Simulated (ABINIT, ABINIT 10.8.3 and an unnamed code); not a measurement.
**Excitons of MgH2 (P4_2/mnm): kernels and approximations**

How far does the k mesh set the exciton binding of MgH2 (P4_2/mnm)?

Main program and level: ABINIT 10.8.3 and the unnamed code; PBE and many-body steps on it, plane waves.

## Step 1: The structure

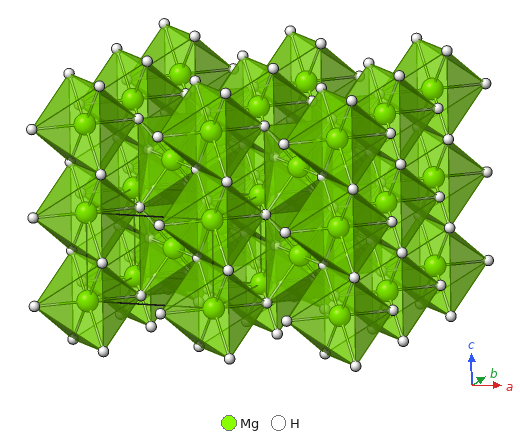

The cell as given, slightly off an axis (magnesium green, hydrogen white). 2×2×2 cells are drawn. Some periodic images of atoms are drawn too.

The cell and positions come from the Crystallography Open Database and are kept as given unless a step says otherwise.

## Step 2: Empty states on the mesh, 4×4×4 mesh, 105 bands

This step: ABINIT 10.8.3; DFT, PBE, plane waves, norm-conserving pseudopotentials.

The sums over transitions need many empty states on a uniform mesh; this step solves for them.

The input, run.abi:

```
acell 3*1.0 Angstrom
rprim 
  4.516800000000 0.000000000000 0.000000000000
  0.000000000000 4.516800000000 0.000000000000
  0.000000000000 0.000000000000 3.020500000000
ntypat 2
znucl 12 1
natom 6
typat 1 1 2 2 2 2
xred 
  0.000000000000 0.000000000000 0.000000000000
  0.500000000000 0.500000000000 0.500000000000
  0.306000000000 0.306000000000 0.000000000000
  0.194000000000 0.806000000000 0.500000000000
  0.694000000000 0.694000000000 0.000000000000
  0.806000000000 0.194000000000 0.500000000000
pp_dirpath "pseudos"
pseudos "Mg.upf, H.upf"
ecut 38
ngkpt 4 4 4
nshiftk 1
shiftk 0 0 0
kptopt 1
chksymbreak 0
iscf -2
irdden 1
istwfk *1
nband 105
nbdbuf 8
tolwfr 1e-09
nstep 60
prtvol 0
indata_prefix "in"
outdata_prefix "out"
tmpdata_prefix "tmp"
```

Started as:

```
$ OMP_NUM_THREADS=1 mpirun -n 4 abinit run.abi > log
```

Numbers of over 12 decimals in the logs are rounded to 6 here.

The program printed:

```text
.Version 10.8.3 of ABINIT. v10.8.2 released Aug 2026.

 Symmetries : space group P4_2/m n m (#136); Bravais tP (primitive tetrag.)
[... echo of the input left out ...]
== DATASET  1 ==================================================================
-   mpi_nproc: 4, omp_nthreads: 1 (-1 if OMP is not activated)

--- !DatasetInfo
iteration_state: {dtset: 1, }
dimensions: {natom: 6, nkpt: 18, mband: 105, nsppol: 1, nspinor: 1, nspden: 1, mpw: 4696, }
cutoff_energies: {ecut:  38.0, pawecutdg:  -1.0, }
[...]
2.37187    2.43689    2.46175    2.46175    2.47988    2.49335    2.50026    2.50371
   2.50371    2.50938    2.50938    2.59618    2.59622    2.60682    2.61692    2.61997
   2.63346
 prteigrs : prtvol=0 or 1, do not print more k-points.

== END DATASET(S) ==============================================================
================================================================================

 -outvars: echo values of variables after computation  --------
            nband         105
             nkpt          18
          spgroup         136
 [... the other variables as echoed above ...]

 Calculation completed.
```

Elapsed: 78 s, on 4 MPI ranks of Arm Neoverse N1, shared host; peak memory 0.4 GiB.

Numbers from this step:

```
gap                                                           : 3.895 eV
k of the valence top                                          : 0.25, 0, 0
k of the conduction bottom                                    : 0.5, 0.5, 0.5
least direct gap                                              : 4.666 eV
k points computed                                             : 18
lowest point of the top converged band, above the valence top : 62.7255 eV
```

On this mesh the gap is 3.895 eV.

The density comes from a self-consistent run that is not shown.

## Step 3: Screening, 4×4×4 mesh, 97 bands, screening to 119.7 eV

The RPA dielectric matrix is built and inverted for each q.

This step: RPA screening on PBE, plane waves, norm-conserving pseudopotentials.

Changes to run.abi since step 2:

```diff
@@ -24,10 +24,11 @@
 chksymbreak 0
-iscf -2
-irdden 1
 istwfk *1
-nband 105
-nbdbuf 8
-tolwfr 1e-09
-nstep 60
-prtvol 0
+occopt 1
+irdwfk 1
+optdriver 3
+nband 97
+ecuteps 4.4
+inclvkb 2
+awtr 1
+symchi 1
 indata_prefix "in"
```

The program printed:

```text
.Version 10.8.3 of ABINIT. v10.8.2 released Aug 2026.

 Symmetries : space group P4_2/m n m (#136); Bravais tP (primitive tetrag.)
[... echo of the input left out ...]
== DATASET  1 ==================================================================
-   mpi_nproc: 4, omp_nthreads: 1 (-1 if OMP is not activated)

--- !DatasetInfo
iteration_state: {dtset: 1, }
dimensions: {natom: 6, nkpt: 18, mband: 97, nsppol: 1, nspinor: 1, nspden: 1, mpw: 4696, }
cutoff_energies: {ecut:  38.0, pawecutdg:  -1.0, }
[...]
--------------------------------------------------------------------------------
[... chi0 elements left out ...]
 For q-point:  0.000010 0.000020 0.000030
  dielectric constant =   3.6542
  dielectric constant without local fields =   4.0547

  Average fulfillment of the sum rule on Im[epsilon] for q-point    1 :     52.34  [%]
[... wings left out ...]
  q-point number  2        q = ( 0.250000, 0.000000, 0.000000) [r.l.u.]
--------------------------------------------------------------------------------
[... chi0 elements left out ...]
  Average fulfillment of the sum rule on Im[epsilon] for q-point    2 :     59.57  [%]

 [... 16 further q-points ...]
```

Run time: 2.6 min. Hardware: 4 MPI ranks; peak memory 1.4 GiB; 10 min of CPU time.

This step gave:

```
ε∞ with local fields, on this mesh, along the program's q direction : 3.654
the same without local fields                                       : 4.055
plasma frequency                                                    : 23.17 eV
plane waves in the screening matrix                                 : 181
```

Local fields lower ε∞ by 10 %. On a Γ-centred mesh this coarse the value itself is usually too large, while a short band sum pulls it down.

## Step 4: Self-energy, 4×4×4 mesh, 97 bands, screening to 119.7 eV

The self-energy is evaluated for the states that the input lists, and the levels follow from it, in one-shot runs by the linearised quasiparticle equation.

This step: G0W0 on PBE, plane waves, norm-conserving pseudopotentials.

Changes to run.abi since step 3:

```diff
@@ -27,8 +27,21 @@
 irdwfk 1
-optdriver 3
+optdriver 4
 nband 97
+gwcalctyp 0
+ecutsigx 38
+symsigma 1
+nkptgw 4
+kptgw 
+  0.2500000000 0.0000000000 0.0000000000
+  0.5000000000 0.5000000000 0.5000000000
+  0.2500000000 0.2500000000 0.5000000000
+  0.0000000000 0.0000000000 0.0000000000
+bdgw 
+  11 14
+  11 14
+  11 14
+  10 14
 ecuteps 4.4
-inclvkb 2
-awtr 1
-symchi 1
+irdscr 1
+ppmodel 1
 indata_prefix "in"
```

The program printed:

```text
.Version 10.8.3 of ABINIT. v10.8.2 released Aug 2026.

 Symmetries : space group P4_2/m n m (#136); Bravais tP (primitive tetrag.)
[... echo of the input left out ...]
== DATASET  1 ==================================================================
-   mpi_nproc: 4, omp_nthreads: 1 (-1 if OMP is not activated)

--- !DatasetInfo
iteration_state: {dtset: 1, }
dimensions: {natom: 6, nkpt: 18, mband: 97, nsppol: 1, nspinor: 1, nspden: 1, mpw: 4696, }
cutoff_energies: {ecut:  38.0, pawecutdg:  -1.0, }
[...]
Band     E0 <VxcDFT>   SigX SigC(E0)      Z dSigC/dE  Sig(E)    E-E0       E
[...]
13   5.207  -6.816  -2.910  -3.354   0.829  -0.206  -6.359   0.458   5.665
       14   5.547  -9.978  -5.729  -3.278   0.814  -0.228  -9.188   0.790   6.337

== END DATASET(S) ==============================================================
================================================================================

 -outvars: echo values of variables after computation  --------
           etotal      0.0000000000E+00
            nband          97
             nkpt          18
          spgroup         136
 [... the other variables as echoed above ...]

 Calculation completed.
```

Elapsed: 37 s, on 4 MPI ranks; peak memory 1.2 GiB.

This step gave:

```
G0W0 gap on the mesh                         : 5.868 eV
starting gap on the mesh                     : 3.895 eV
k of the valence top                         : 0.25, 0, 0
k of the conduction bottom                   : 0.5, 0.5, 0.5
least direct G0W0 gap on the computed points : 6.695 eV
```

The gap on the mesh goes from 3.90 eV to 5.87 eV, a correction of +1.97 eV.

The gap opens by 1.973 eV; the next steps shift the empty bands rigidly by 1.973 eV. The least direct G0W0 gap is 6.695 eV, so this shift leaves the direct transitions −0.06 eV off.

## Step 5: Excitons

Light makes an electron and a hole together. The Bethe-Salpeter equation adds their screened attraction and their exchange, in a window of bands around the gap.

This step: Bethe-Salpeter equation on PBE with a scissors shift, plane waves, norm-conserving pseudopotentials.

Changes to run.abi since step 4:

```diff
@@ -27,21 +27,17 @@
 irdwfk 1
-optdriver 4
-nband 97
-gwcalctyp 0
-ecutsigx 38
-symsigma 1
-nkptgw 4
-kptgw 
-  0.2500000000 0.0000000000 0.0000000000
-  0.5000000000 0.5000000000 0.5000000000
-  0.2500000000 0.2500000000 0.5000000000
-  0.0000000000 0.0000000000 0.0000000000
-bdgw 
-  11 14
-  11 14
-  11 14
-  10 14
-ecuteps 4.4
+optdriver 99
+bs_calctype 1
+mbpt_sciss 1.973 eV
+bs_loband 9
+nband 18
+bs_exchange_term 1
+bs_coulomb_term 11
+bs_coupling 0
+bs_algorithm 1
+bs_freq_mesh 0 13 0.1 eV
+zcut 0.15 eV
+ecuteps 4
+ecutwfn 19
+inclvkb 2
 irdscr 1
-ppmodel 1
 indata_prefix "in"
```

The program printed:

```text
.Version 10.8.3 of ABINIT. v10.8.2 released Aug 2026.

 Symmetries : space group P4_2/m n m (#136); Bravais tP (primitive tetrag.)
[... echo of the input left out ...]
== DATASET  1 ==================================================================
-   mpi_nproc: 4, omp_nthreads: 1 (-1 if OMP is not activated)

--- !DatasetInfo
iteration_state: {dtset: 1, }
dimensions: {natom: 6, nkpt: 18, mband: 18, nsppol: 1, nspinor: 1, nspden: 1, mpw: 1663, }
cutoff_energies: {ecut:  19.0, pawecutdg:  -1.0, }
electrons: {nelect:   2.40000000E+01, charge:   0.00000000E+00, occopt:   1.00000000E+00, tsmear:   1.00000000E-02, }

 Exciton: Calculation of dielectric properties by solving the Bethe-Salpeter equation
 in frequency domain and reciprocal space on a transitions basis set.
 Based on a program developed by L. Reining, V. Olevano, F. Sottile,
 S. Albrecht, and G. Onida. Incorporated in ABINIT by M. Giantomassi.

.Using double precision arithmetic ; gwpc =  8

[... cell and pseudopotentials left out ...]
--------------------------------------------------------------------------------

 ==== K-mesh for the wavefunctions ====
 Number of points in the irreducible wedge :    18
[... list of points left out ...]
 Together with 16 symmetry operations and time-reversal symmetry
 yields    64 points in the full Brillouin Zone.

 ==== Q-mesh for the screening function ====
 Number of points in the irreducible wedge :    18
[... list of points left out ...]
 Together with 16 symmetry operations and time-reversal symmetry
 yields    64 points in the full Brillouin Zone.

 vcoul_init : cutoff-mode = AUXILIARY_FUNCTION
 q-points for optical limit:   1
     1)      0.000010    0.000020    0.000030
 setmesh: FFT mesh size selected  =    30x   30x   20
          total number of points  =        18000

 ==== Fundamental parameters for the solution of the Bethe-Salpeter equation: ====
 Algorithm: Direct diagonalization.
 Dimension of the v, W matrices,  npweps  = 161
 Cutoff for the wavefunctions,    npwwfn  = 1663
 Number of k-points in the IBZ,   nkibz   = 18
 Highest empty band included,     nband   = 18
 === Spin UP ===
 Number of resonant transitions          1536
 Lowest occupied state                   9
 Highest occupied state                  12
 Lowest unoccupied state                 13
 Highest unoccupied state                18
 Minimum frequency [eV]           Emin    =   0.00
 Maximum frequency [eV]           Emax    =  13.00
 Frequency step [eV]              dE      =   0.10
 Lorentzian broadening [eV]       eta     =   0.15
 RPA L0 with KS energies and KS wavefunctions
 Scissors operator energy [eV] =          1.97
 Local fields effects (v term) included
 Excitonic effects (W term) included
 Full W_GG' included
 W is read from an external SCR file
 Resonant-only calculation (Hermitian case)

 Calculating epsilon_Macro(q-->0,w), along the following directions:
 q = (  1.358469  0.000000  0.000000) [r.l.u.]
 q = (  0.000000  1.358469  0.000000) [r.l.u.]
 q = (  0.000000  0.000000  0.908443) [r.l.u.]
 q = (  1.358469  0.000000  0.000000) [r.l.u.]
 q = (  0.000000  1.358469  0.000000) [r.l.u.]
 q = (  0.000000  0.000000  0.908443) [r.l.u.]
 Number of electrons calculated from density =   23.9111; Expected =   24.0000
 average of density, n =  0.057499
 r_s =    1.6072
 omega_plasma =   23.1306 [eV]

. Writing resonant excitonic Hamiltonian on file out_BSR; file size=   0.02 [Gb].
 Direct diagonalization of the resonant excitonic Hamiltonian, Matrix size= 1536
. Using LAPACK sequential version.
 Excitonic eigenvalues in eV up to n=   32
   5.91924   5.95389   5.99775   6.00366   6.01747   6.03409   6.05654   6.05796
   6.12050   6.12551   6.12957   6.13257   6.18613   6.20148   6.20319   6.21048
   6.35776   6.38733   6.39212   6.43405   6.52836   6.53180   6.53416   6.55036
   6.55518   6.56010   6.56198   6.56719   6.56884   6.57597   6.58558   6.59102

 First excitonic eigenvalue=    5.92 [eV]
 Last  excitonic eigenvalue=   20.42 [eV]

 GW  direct gap       6.64  0.00 [eV]
 EXC direct gap       5.92  0.00 [eV]
 EXC binding energy   0.72  0.00 [eV]

 Excitonic eigenvalues up to the GW energy gap [eV]
  1 (  5.92  0.00)
  2 (  5.95  0.00)
  3 (  6.00  0.00)
  4 (  6.00  0.00)
  5 (  6.02  0.00)
  6 (  6.03  0.00)
[...]
35 (  6.60  0.00)
 36 (  6.60  0.00)
 37 (  6.60  0.00)

 Macroscopic dielectric function:
 omega [eV] <KS_RPA_nlf>  <GW_RPA_nlf>  <BSE>
   0.0000   3.8996   0.0000   3.2284   0.0000   3.6659   0.0000
   0.1000   3.9003   0.0021   3.2287   0.0009   3.6664   0.0016
   0.2000   3.9025   0.0043   3.2296   0.0019   3.6680   0.0032
   0.3000   3.9060   0.0064   3.2312   0.0028   3.6707   0.0048
   0.4000   3.9110   0.0086   3.2333   0.0037   3.6744   0.0064
   0.5000   3.9175   0.0108   3.2361   0.0047   3.6792   0.0080
   0.6000   3.9254   0.0131   3.2396   0.0056   3.6851   0.0097
   0.7000   3.9349   0.0154   3.2437   0.0066   3.6921   0.0114
   0.8000   3.9459   0.0177   3.2484   0.0076   3.7002   0.0131
   0.9000   3.9585   0.0201   3.2538   0.0086   3.7095   0.0148

 Writing KS-RPA macroscopic dielectric function without local fields to file: out_RPA_NLF_MDF
 Writing GW-RPA macroscopic dielectric function without local fields to file: out_GW_NLF_MDF
 Writing EXC Macroscopic dielectric function to file: out_EXC_MDF

== END DATASET(S) ==============================================================
================================================================================

 -outvars: echo values of variables after computation  --------
           etotal      0.0000000000E+00
            nband          18
             nkpt          18
          spgroup         136
 [... the other variables as echoed above ...]

 Calculation completed.
```

Wall time 1.9 min (4 MPI ranks); peak memory 0.58 GiB.

This step gave:

```yaml
direct_gap_of_the_transition_levels: 6.638 eV
transitions_in_the_window: 1536
first_strong_exciton_over_a_fiftieth_of_the_strongest_listed: 5.919 eV
lowest_state: 5.919 eV
binding_of_the_lowest_state_below_the_direct_gap: 0.7191 eV
coulomb_term_of_one_mesh_cell: 0.7083 eV
```

The binding is 1.0 times the screened Coulomb term of one mesh cell (0.71 eV), so it is not shown settled.

The lowest state lies at 5.919 eV, 0.719 eV under the direct gap.

Lines within 3 meV are set at the lowest of them, and the highest group, which the list may cut short, is left out; lines within 3 meV are set at the lowest of them, and the highest group, which the list may cut short, is left out. Lines of the exciton spectrum (strongest = 100):

```csv
position (eV),lines merged,"oscillator strength, relative"
5.919,1,100
5.954,1,99
5.998,1,29
6.004,1,13
6.018,1,10
6.034,1,4.3
6.056,2,2.0
6.120,1,36
6.125,1,46
6.130,1,11
6.133,1,0.1
6.186,1,18
```

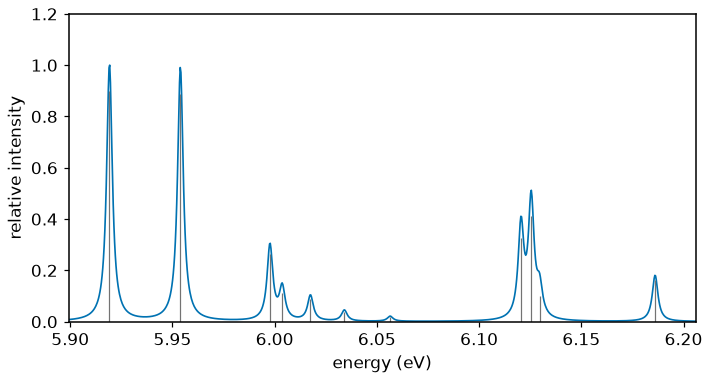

The exciton spectrum, broadened with Lorentzians of width 0.0033 eV; bars mark the lines.

The ε₂ has structure finer than the step of the table below, so its rows give means over 0.5 eV, whole bins alone (the curve runs from 0 to 13 eV). Peaks (eV: height): BSE 6.80: 24.9; no electron-hole interaction 7.80: 13.9; Kohn-Sham, no shift 5.80: 13.4.

Mean over the three Cartesian directions of q; broadening 0.15 eV; transition window only. Limits: finite bands, cutoff and mesh; coarse k mesh; exciton not shown settled in the k mesh. The ε₂ by photon energy; means over each step:

```
photon energy (eV)      BSE  no electron-hole interaction  Kohn-Sham, no shift
               0.5  0.00806                       0.00470               0.0109
               1.0   0.0166                       0.00962               0.0227
               1.5   0.0264                        0.0150               0.0366
               2.0   0.0381                        0.0211               0.0546
               2.5   0.0532                        0.0284               0.0796
               3.0   0.0738                        0.0376                0.119
               3.5    0.104                        0.0495                0.190
               4.0    0.152                        0.0659                0.374
               4.5    0.241                        0.0901                 1.63
               5.0    0.444                         0.129                 2.98
               5.5     1.35                         0.202                 5.55
               6.0     5.85                         0.399                 12.2
               6.5     10.2                          1.77                 10.3
               7.0     15.8                          2.99                 5.05
               7.5     6.90                          6.01                 4.91
               8.0     4.78                          12.2                 3.68
               8.5     2.82                          10.1                 3.00
               9.0     2.81                          4.87                 2.26
               9.5     1.93                          4.90                 2.06
              10.0     1.61                          3.63                 1.60
              10.5     1.29                          2.94                 1.24
              11.0     1.01                          2.24                0.612
              11.5    0.799                          2.06                0.784
              12.0    0.410                          1.58                0.541
              12.5    0.445                          1.19                0.335
```

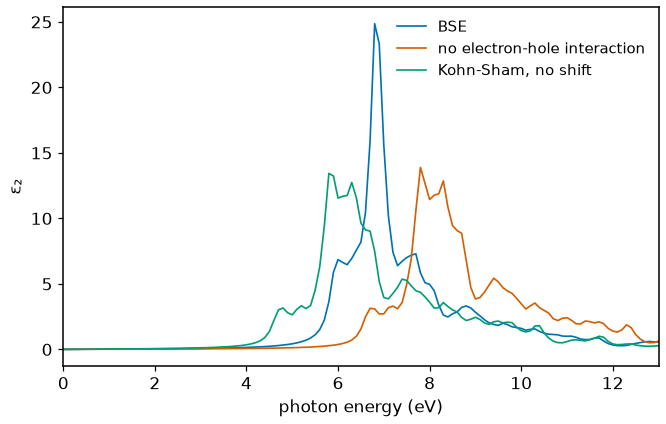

ε₂ against photon energy.

[end of part 1 of 3]

[Paths, hosts, dates, memory and timing lines, banners, echoed tables and standing remarks are left out of the program output.]

[Logs are printed without paths, hosts, clocks, repeated set-up lines and the standing remarks that a program may print on its own settings, such as how far it seeks lower states.]

[Runs of the session that timed out or met a known fault of the program may be left out.]

[Hosts, paths, dates, database ids (printed as entryN), source tags and the programs' standing remarks are cut or masked in the printed files.]

[G0W0 gaps are taken among the corrected bands and points alone; a level outside them can change the order at an edge.]

[Where the unnamed code stands beside ABINIT at settings called matched, ABINIT's density can come from a denser mesh and the files from another edition; pairs whose starting gaps differed by over 0.03 eV were left out, so agreement reads better than it is.]
